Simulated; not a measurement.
# Polarisability and absorbance of two-dimensional HfSeS (model structure)

Aim: how much light one layer of HfSeS (model structure) absorbs, and at which energies. The cell was made here by substitution or stacking, whether or not such a phase is known.

Main program and level: unnamed code; DFT, PBE, plane-wave PAW, default files, scalar-relativistic, independent-particle optical response without local fields.

## 1. Starting point

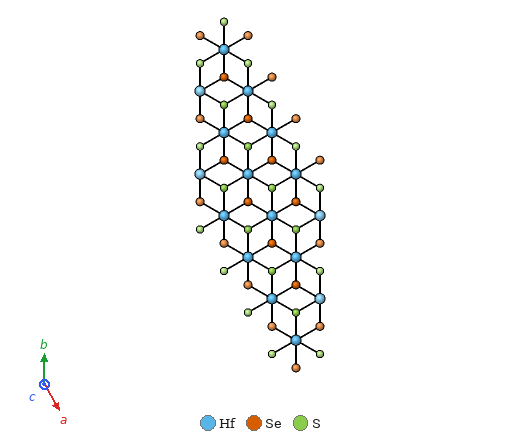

The starting structure, seen from above (hafnium blue, selenium orange, sulfur green). 3×2×1 cells are drawn. Some periodic images of atoms are drawn too.

The cell holds 3 atoms: 1 Hf, 1 Se and 1 S. Its edges and angles: a = 3.750 Å, b = 6.495 Å, c = 29.795 Å, α = 90.0°, β = 90.0°, γ = 150.0°. All Zr replaced by Hf in a single layer of ZrSeS. Vacuum lies along c. The height across the vacuum is the one that the program set for its solve, not the one typed.

## 2. Relaxation

Spectra hang on bond lengths, so the cell is first brought to its minimum.

This step: DFT, PBE, plane-wave PAW, default files, scalar-relativistic, relaxation.

Contents of input.yaml:

```yaml
crystal:
  lattice:
    - [3.75002383, 0.0, 0.0]
    - [-5.62503575, 3.2476159, 0.0]
    - [0.0, 0.0, 18.99728789]
  atoms:
    - { symbol: Hf, position: [0.0, 0.0, 0.49384164] }
    - { symbol: Se, position: [0.0, 0.66666667, 0.57888726] }
    - { symbol: S, position: [0.0, 0.33333333, 0.42111274] }
  periodic: [true, true, false]
kpoints:
  mp_grid: { grid: [14, 14, 1] }
scf:
  occupations: { method: fermi_dirac, width: 0.05 }
hamiltonian:
  xc: pbe
  pseudopotentials: { kind: paw }
output:
  forces: true
  stress: true
relax:
  f_tol: 0.02
  max_steps: 50
  cell: {}
```

On the command line:

```sh
dft run input.yaml --threads 4 --pin off --max-ram 8192MiB --backend cpu --events-out ev --progress --plain --runs-dir out
```

Numbers of over 12 decimals in the logs are rounded to 6 here.

Output:

```text
Warning: crystal.periodic: the lattice vector that does not repeat stood 0.000° off the slab's normal, 18.997 Å along it as the deck builds it. The run solves the slab on a vector along the normal, 29.795 Å long, with every atom where it was (on the deck's vector they left 16.00 Å outside them, and the widest stretch free of ions among them is 1.62 Å). A fractional position that the run reports is one of the run's ce [...]
crystal.periodic: the lattice vector that does not repeat stood 0.000° off the slab's normal, 18.997 Å along it as the deck builds it. The run solves the slab on a vector along the normal, 29.795 Å long, with every atom where it was (on the deck's vector they left 16.00 Å outside them, and the widest stretch free of ions among them is 1.62 Å). A fractional position that the run reports is one of the run's cell, which [...]
Engine: dft, x86_64-unknown-linux-gnu
Pseudopotentials: kind: paw
Pseudopotential: Hf, paw, valence charge 26, recommended cutoff 420 eV (normal), Hf.paw
Pseudopotential: Se, paw, valence charge 16, recommended cutoff 420 eV (normal), Se.paw
Pseudopotential: S, paw, valence charge 6, recommended cutoff 420 eV (normal), S.paw
Functional definition: PBE
  parameter kappa = 0.804
  parameter beta = 0.066725
  exchange = pbe_x(kappa = kappa, mu = beta*pi^2/3)
  correlation = pbe_c(beta = beta)
Crystal: 3 atoms, lattice volume = 362.857 Å³
Basis set: ecut = 420 eV, 7143 PW (Γ), exchange–correlation on 54×90×400 points (8 copies of the dense FFT grid, shifted against one another)
Bands: 29, of which v1, the nominal top of the filled ones, is band 24 counted from 1 (23 counted from 0)
Symmetry: 6 space group operations
Space group: P3m1 (ITA 156), of the structure as read, at distance tolerance 7.1e-5 Å
k-points: 24 of 196 (time reversal used)
Non-local potential: Hf, projectors of the file, l = 0: 3, l = 1: 2, l = 2: 2, l = 3: 3
Non-local potential: Se, projectors of the file, l = 0: 2, l = 1: 2, l = 2: 3, l = 3: 1
Non-local potential: S, projectors of the file, l = 0: 2, l = 1: 2, l = 2: 2
PAW form: soft (Blöchl's): semilocal exchange-correlation on the pseudo side does not see the compensation charge
PAW one-centre angular grid: Hf, 590 points (default); XC on 64 Gauss nodes
PAW one-centre angular grid: Se, 590 points (default); XC on 64 Gauss nodes
PAW one-centre angular grid: S, 110 points (default); XC on 64 Gauss nodes
Initial density: superposition of atomic densities (neutral atoms: chi_scale 0, normalization atom), corrected by the library's trained network
Initial wavefunctions: pseudopotential atomic-orbital guess
Functional: x = pbe(κ = 0.804, μ = 0.219515), c = pbe(β = 0.066725)
SCF iter   1: F=—  HF=-22096.861687 eV  |F-HF|=—  |Δ(HF+E_count)|=         —  Δρ=9.76e-4  dr2=2.32e-2  ethr=1.77e-3  ⟨swp⟩=11.8  Hψ=4174  notcnv=0
preconditioner: auto → Resta (q_TF=auto, 1.947 Å⁻¹)  ε∞=1.8  [insulator: Δε(μ)=0.964 eV  Ē_g=11.959 eV  σ=0.050 eV  W_gap=1.00  n_scr=36 (ndim 8)  ℏωp=10.7 eV  f_vac=0.782  D(μ)=0.00/eV (n_scr^D=0)  ε∞_Penn≈1.8  vacuum switching on, ρ_ref=1.0e-2 e/Å³]
SCF iter   2: F=—  HF=-22096.868095 eV  |F-HF|=—  |Δ(HF+E_count)|=   6.41e-3  Δρ=1.26e-3  dr2=5.33e-2  ethr=4.84e-5  ⟨swp⟩=3.9  Hψ=1943  notcnv=0  defer=6
SCF iter   3: F=—  HF=-22096.862270 eV  |F-HF|=—  |Δ(HF+E_count)|=   5.82e-3  Δρ=3.01e-4  dr2=3.69e-4  ethr=4.84e-5  ⟨swp⟩=2.8  Hψ=969  notcnv=0  defer=6
SCF iter   4: F=—  HF=-22096.862787 eV  |F-HF|=—  |Δ(HF+E_count)|=   5.16e-4  Δρ=1.43e-4  dr2=1.15e-4  ethr=7.69e-7  ⟨swp⟩=3.3  Hψ=1578  notcnv=0  defer=6
SCF iter   5: F=—  HF=-22096.862866 eV  |F-HF|=—  |Δ(HF+E_count)|=   7.94e-5  Δρ=4.58e-5  dr2=1.24e-5  ethr=2.39e-7  ⟨swp⟩=2.9  Hψ=1275  notcnv=0  defer=6
SCF iter   6: F=—  HF=-22096.862777 eV  |F-HF|=—  |Δ(HF+E_count)|=   8.94e-5  Δρ=1.65e-5  dr2=9.96e-7  ethr=2.59e-8  ⟨swp⟩=3.5  Hψ=1565  notcnv=0  defer=6
SCF iter   7: F=-22096.862777 eV  HF=-22096.862777 eV  |F-HF|=1.38e-7  |Δ(HF+E_count)|=   6.78e-7  Δρ=5.67e-6  dr2=9.51e-8  ethr=2.08e-10  ⟨swp⟩=5.4  Hψ=3954  notcnv=0
SCF 1 converged in 7 iterations: F = -22096.862777 eV  dr2 = 9.51e-8
  greatest PAW one-centre occupation: 1.000 electrons in one spin orbital (limit 2), on the Se atom at site 1 (counted from 0), in its partial waves of l = 2
relax step   1: F+E_penalty+E_count = -22096.86277745 eV  Δ(F+E_penalty+E_count) = +0.000e0 eV  max|allowed force component| = 9.248e-2 eV/Å  Δτ_max = 0.0000 Å  P = -1.045 N/m  Ω = 362.857 Å³  fix = [c, alpha, beta]  reactions: c -0.000 N/m  (7 SCF iters, dr2 threshold 1.00e-7 eV, accepted)
Crystal: 3 atoms, lattice volume = 355.723 Å³
Basis set: ecut = 420 eV, 6987 PW (Γ), exchange–correlation on 54×90×400 points (8 copies of the dense FFT grid, shifted against one another)
Initial density: handed on by an earlier stage of this run
Initial wavefunctions: those handed on with the density
iter 1 solved again at ethr=8.85e-6 eV; its pass at ethr=3.10e-3 eV (dr2=4.25e-3 eV) is discarded
SCF iter   1: F=—  HF=-22096.871257 eV  |F-HF|=—  |Δ(HF+E_count)|=         —  Δρ=5.32e-4  dr2=4.31e-3  ethr=8.85e-6  ⟨swp⟩=3.2  Hψ=4849  notcnv=0
preconditioner: auto → Resta (q_TF=auto, 1.954 Å⁻¹)  ε∞=1.8  [insulator: Δε(μ)=0.847 eV  Ē_g=12.001 eV  σ=0.050 eV  W_gap=1.00  n_scr=18 (ndim 8)  ℏωp=10.8 eV  f_vac=0.781  D(μ)=0.00/eV (n_scr^D=0)  ε∞_Penn≈1.8  vacuum switching on, ρ_ref=1.0e-2 e/Å³]
SCF iter   2: F=—  HF=-22096.870621 eV  |F-HF|=—  |Δ(HF+E_count)|=   6.36e-4  Δρ=3.60e-4  dr2=1.65e-3  ethr=8.85e-6  ⟨swp⟩=2.2  Hψ=979  notcnv=0
SCF iter   3: F=—  HF=-22096.870392 eV  |F-HF|=—  |Δ(HF+E_count)|=   2.29e-4  Δρ=1.51e-4  dr2=3.06e-4  ethr=3.44e-6  ⟨swp⟩=2.3  Hψ=872  notcnv=0
SCF iter   4: F=—  HF=-22096.870379 eV  |F-HF|=—  |Δ(HF+E_count)|=   1.37e-5  Δρ=9.80e-5  dr2=1.49e-4  ethr=6.37e-7  ⟨swp⟩=2.9  Hψ=987  notcnv=0
SCF iter   5: F=—  HF=-22096.870262 eV  |F-HF|=—  |Δ(HF+E_count)|=   1.17e-4  Δρ=4.45e-5  dr2=1.84e-5  ethr=3.10e-7  ⟨swp⟩=2.2  Hψ=795  notcnv=0
SCF iter   6: F=—  HF=-22096.870263 eV  |F-HF|=—  |Δ(HF+E_count)|=   1.39e-6  Δρ=1.30e-5  dr2=4.74e-7  ethr=3.83e-8  ⟨swp⟩=3.2  Hψ=1335  notcnv=0
SCF iter   7: F=-22096.870264 eV  HF=-22096.870264 eV  |F-HF|=2.92e-8  |Δ(HF+E_count)|=   2.37e-7  Δρ=4.61e-6  dr2=4.35e-8  ethr=6.25e-10  ⟨swp⟩=6.7  Hψ=3342  notcnv=0
SCF 2 converged in 7 iterations: F = -22096.870264 eV  dr2 = 4.35e-8
relax step   2: F+E_penalty+E_count = -22096.87026366 eV  Δ(F+E_penalty+E_count) = -7.486e-3 eV  max|allowed force component| = 6.622e-2 eV/Å  Δτ_max = 0.0048 Å  P = +0.079 N/m  Ω = 355.723 Å³  energy of the carried Pulay correction = +2.035e-4 eV  fix = [c, alpha, beta]  reactions: c +0.000 N/m  (7 SCF iters, dr2 threshold 3.00e-7 eV, accepted)
Crystal: 3 atoms, lattice volume = 354.497 Å³
iter 1 solved again at ethr=1.63e-6 eV; its pass at ethr=3.10e-3 eV (dr2=7.81e-4 eV) is discarded
SCF iter   1: F=—  HF=-22096.870314 eV  |F-HF|=—  |Δ(HF+E_count)|=         —  Δρ=3.05e-4  dr2=7.57e-4  ethr=1.63e-6  ⟨swp⟩=3.0  Hψ=4426  notcnv=0
preconditioner: auto → Resta (q_TF=auto, 1.955 Å⁻¹)  ε∞=1.8  [insulator: Δε(μ)=0.810 eV  Ē_g=11.988 eV  σ=0.050 eV  W_gap=1.00  n_scr=18 (ndim 8)  ℏωp=10.8 eV  f_vac=0.780  D(μ)=0.00/eV (n_scr^D=0)  ε∞_Penn≈1.8  vacuum switching on, ρ_ref=1.0e-2 e/Å³]
SCF iter   2: F=—  HF=-22096.870218 eV  |F-HF|=—  |Δ(HF+E_count)|=   9.63e-5  Δρ=1.76e-4  dr2=3.40e-4  ethr=1.58e-6  ⟨swp⟩=3.0  Hψ=1005  notcnv=0
SCF iter   3: F=—  HF=-22096.870172 eV  |F-HF|=—  |Δ(HF+E_count)|=   4.56e-5  Δρ=9.98e-5  dr2=1.08e-4  ethr=7.09e-7  ⟨swp⟩=2.9  Hψ=1157  notcnv=0
SCF iter   4: F=—  HF=-22096.870044 eV  |F-HF|=—  |Δ(HF+E_count)|=   1.28e-4  Δρ=6.26e-5  dr2=4.15e-5  ethr=2.24e-7  ⟨swp⟩=2.3  Hψ=820  notcnv=0
SCF iter   5: F=—  HF=-22096.870040 eV  |F-HF|=—  |Δ(HF+E_count)|=   4.29e-6  Δρ=2.35e-5  dr2=3.88e-6  ethr=8.64e-8  ⟨swp⟩=2.7  Hψ=1032  notcnv=0
SCF iter   6: F=-22096.870040 eV  HF=-22096.870040 eV  |F-HF|=1.21e-8  |Δ(HF+E_count)|=   2.48e-7  Δρ=5.16e-6  dr2=9.25e-8  ethr=5.71e-10  ⟨swp⟩=5.6  Hψ=4050  notcnv=0
SCF 3 converged in 6 iterations: F = -22096.870040 eV  dr2 = 9.25e-8
relax step   3: F+E_penalty+E_count = -22096.87004034 eV  Δ(F+E_penalty+E_count) = +2.233e-4 eV  max|allowed force component| = 8.672e-2 eV/Å  Δτ_max = 0.0152 Å  P = -0.040 N/m  Ω = 354.497 Å³  energy of the carried Pulay correction = +2.389e-4 eV  fix = [c, alpha, beta]  (6 SCF iters, dr2 threshold 2.74e-7 eV, rejected (line search))
[...]
relax step   4: F+E_penalty+E_count = -22096.87058488 eV  Δ(F+E_penalty+E_count) = -3.212e-4 eV  max|allowed force component| = 3.295e-4 eV/Å  Δτ_max = 0.0062 Å  P = -0.002 N/m  Ω = 355.389 Å³  energy of the carried Pulay correction = +2.132e-4 eV  fix = [c, alpha, beta]  reactions: c -0.000 N/m  (10 SCF iters, accepted)
Basis set: ecut = 420 eV, 6987 PW (Γ), exchange–correlation on 50×90×400 points (8 copies of the dense FFT grid, shifted against one another)
Initial wavefunctions: pseudopotential atomic-orbital guess (no wavefunctions were taken with the density)
iter 1 solved again at ethr=2.36e-7 eV; its pass at ethr=3.10e-3 eV (dr2=1.13e-4 eV) is discarded
SCF iter   1: F=—  HF=-22096.870461 eV  |F-HF|=—  |Δ(HF+E_count)|=         —  Δρ=8.81e-6  dr2=5.07e-8  ethr=2.36e-7  ⟨swp⟩=5.8  Hψ=7311  notcnv=0
eigensolver tolerance schedule: the retry pair's looser diagonalisation over-reported the residual by 2228.47 of it (diagonalisation noise at 0.20 of the residual, at the tolerance the schedule requests for it); recorded, not acted on — ethr = c·dr2/N_el stays at c = 1.0e-1
preconditioner: auto → Resta (q_TF=auto, 1.954 Å⁻¹)  ε∞=1.8  [insulator: Δε(μ)=0.838 eV  Ē_g=11.993 eV  σ=0.050 eV  W_gap=1.00  n_scr=18 (ndim 8)  ℏωp=10.8 eV  f_vac=0.781  D(μ)=0.00/eV (n_scr^D=0)  ε∞_Penn≈1.8  vacuum switching on, ρ_ref=1.0e-2 e/Å³]
SCF iter   2: F=—  HF=-22096.870374 eV  |F-HF|=—  |Δ(HF+E_count)|=   8.65e-5  Δρ=5.25e-6  dr2=3.98e-8  ethr=1.06e-10  ⟨swp⟩=5.1  Hψ=2482  notcnv=0
SCF iter   3: F=—  HF=-22096.870374 eV  |F-HF|=—  |Δ(HF+E_count)|=   4.17e-9  Δρ=2.58e-6  dr2=5.59e-9  ethr=8.30e-11  ⟨swp⟩=2.3  Hψ=1306  notcnv=0
SCF iter   4: F=—  HF=-22096.870374 eV  |F-HF|=—  |Δ(HF+E_count)|=   8.50e-9  Δρ=1.12e-6  dr2=7.65e-9  ethr=1.16e-11  ⟨swp⟩=3.0  Hψ=1386  notcnv=0
SCF iter   5: F=—  HF=-22096.870374 eV  |F-HF|=—  |Δ(HF+E_count)|=  1.24e-10  Δρ=4.49e-7  dr2=5.62e-10  ethr=1.16e-11  ⟨swp⟩=2.5  Hψ=864  notcnv=0
SCF iter   6: F=—  HF=-22096.870374 eV  |F-HF|=—  |Δ(HF+E_count)|=  1.89e-10  Δρ=2.08e-7  dr2=8.57e-11  ethr=1.17e-12  ⟨swp⟩=3.2  Hψ=1405  notcnv=0
SCF iter   7: F=-22096.870374 eV  HF=-22096.870374 eV  |F-HF|=5.09e-11  |Δ(HF+E_count)|=  8.00e-11  Δρ=7.76e-8  dr2=8.89e-12  ethr=1.00e-12  ⟨swp⟩=8.6  Hψ=4710  notcnv=0
SCF 5 converged in 7 iterations: F = -22096.870374 eV  dr2 = 8.89e-12
relax step   5: F+E_penalty+E_count = -22096.87037435 eV  Δ(F+E_penalty+E_count) = +2.105e-4 eV  max|allowed force component| = 2.570e-4 eV/Å  Δτ_max = 0.0000 Å  P = -0.003 N/m  Ω = 355.389 Å³  fix = [c, alpha, beta]  reactions: c -0.000 N/m  stress off target by 2.58e-3 N/m on what of the cell is left free  SCF on the basis re-selected at this cell (its energy is not comparable with the rows above)  (7 SCF iters)
basis re-selected at this cell: Δ(F+E_penalty+E_count) = +2.105e-4 eV, ΔP = -0.000 N/m vs the last step (what re-selecting the basis moved, of the pressure what is left beyond the Pulay correction that the steps carried, after the strain that the cell walked since its last selection, with what the two solves' SCF thresholds leave and, on support functions, any second-order correction that the steps lacked; it is no measure of the basis error at this ecutwfc). The dense FFT grid was sized anew with the basis: this SCF ran on 25×45×200 points, the steps before it on 27×45×200, so part of this shift can come from that change (see relax.cell in the input reference). [rest of the remark cut]
SCF converged after 7 iterations
Free energy (F): -22096.870374 eV
Harris-Foulkes:  -22096.870374 eV  (|F-HF|=5.09e-11)
Internal energy: -22096.870365 eV  (E = F + TS)
E sigma→0 (E₀):  -22096.870370 eV
Entropy (-TS):   -0.000009 eV (-0.003 meV/atom)
Fermi energy:    -5.411186 eV
--- Per-component energies (eV) ---
  E_band       = -1307.703430
  E_kinetic    = 645.008629
  E_local      = -116460.482275  (includes V_loc(G=0)·N_el)
  E_nonlocal   = -1811.823950
  E_hartree    = 57565.041792
  E_xc         = -500.750004
  E_vxc        = -450.914711  (∫ρ·V_xc dr)
  E_paw        = -9437.684324  (= ΣΔE_a)
  E_vpaw       = 1640.426210  (= ΣTr[D̂ρ^β])
  E_aug_tail   = -0.000588  (compensation charges beyond the density's cutoff)
  E_ewald      = 47903.820355
  E_smearing   = -0.000009  (= −TS)
  E_closure    = -0.000000  (closes the sum)
  Σ components = -22096.870374   (vs F -22096.870374, Δ=0.00e0)
--- Forces (eV/Å), atoms counted from 1 ---
  atom   1  Hf     0.00000000    -0.00000000     0.00025662
  atom   2  Se    -0.00000000    -0.00000000    -0.00002540
  atom   3  S      0.00000000     0.00000000    -0.00023250
  max |Σ_I F_I| component: 1.28e-6 eV/Å
--- 2D stress c σ (N/m, compression-positive) ---
       -0.002580      -0.000000      -0.000000
       -0.000000      -0.002580      -0.000000
       -0.000000      -0.000000      -0.000000
  P = ½ c Tr σ = -0.0026 N/m
--- Relaxed structure (4 steps of the walk, 3 accepted, 1 SCFs on fresh bases) ---
  F+E_penalty+E_count = -22096.87037435 eV   max|allowed force component| = 2.570e-4 eV/Å   (the final SCF, on the basis selected at the relaxed cell)
  cell:  # Å, volume = 355.3886 Å³
    - [3.711230, 2.8568884867358685e-9, 0]
    - [-5.566845, 3.214019, 0]
    - [0, 0, 29.794576]
  atoms:
    - { symbol: Hf, position: [0, 0, 0.314844] }
    - { symbol: Se, position: [2.220446049250313e-16, 0.666667, 0.369472] }
    - { symbol: S, position: [5.551115123125783e-17, 0.333333, 0.268170] }
```

The job ended after 21 s (4 threads of AMD EPYC 7R13 (Zen 3), shared host; peak memory 0.89 GiB; 79 s of CPU time).

With the open boundary the program solves in a cell lengthened to 29.8 Å along the normal; volumes below are of that cell.

Relaxation path:

```tsv
step	energy less that of the first step (eV)	largest force component (eV/Å)	volume (Å³)
1	0.0000	0.0925	362.86
2	-0.0075	0.0662	355.72
3	-0.0073	0.0867	354.50
4	-0.0078	0.0003	355.39
5*	-0.0076	0.0003	355.39
```

Relaxation steps marked * repeat the geometry before them on a plane-wave basis chosen anew for their cell, so energy and pressure can jump there. Relaxation step 3 was tried and not accepted.

Forces are held to the 6 operations that the run works with; a distortion that breaks them can't arise in this run.

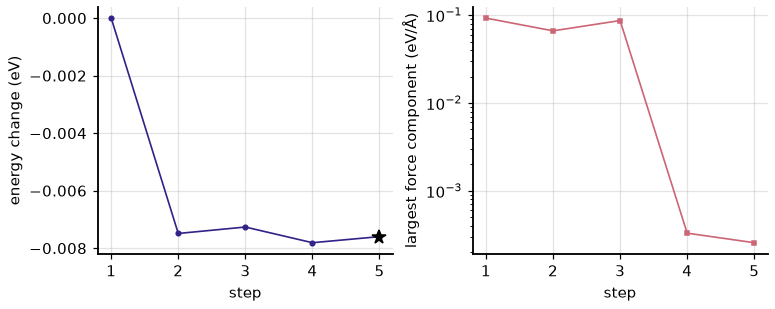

Energy and largest force along the relaxation. Stars mark steps on a basis chosen anew.

```tsv
cell as run	before	after	change
a (Å)	3.750	3.711	-1.0 %
b (Å)	6.495	6.428	-1.0 %
```

The atoms that moved most (Å, along periodic axes as changes of fractional coordinates times the final cell, across vacuum about the mean position):

```tsv
atom	dx	dy	dz	length
Se2	0.000	0.000	0.011	0.011
S3	0.000	0.000	-0.010	0.010
```

The relaxed structure:

```xyz
3
Lattice="3.7112 0.0000 0.0000 -5.5668 3.2140 0.0000 0.0000 0.0000 29.7946" Properties=species:S:1:pos:R:3
Hf    0.0000    0.0000    9.3807
Se   -3.7112    2.1427   11.0083
S    -1.8556    1.0713    7.9900
```

The relaxation ends with a largest force component of 2.6e-4 eV/Å.

(Continued in part 2 of 2.)

[Logs are printed without paths, hosts, clocks, repeated set-up lines and the standing remarks that a program may print on its own settings, such as how far it seeks lower states.]

[Hosts, paths, dates, database ids (printed as entryN), source tags and the programs' standing remarks are cut or masked in the printed files.]
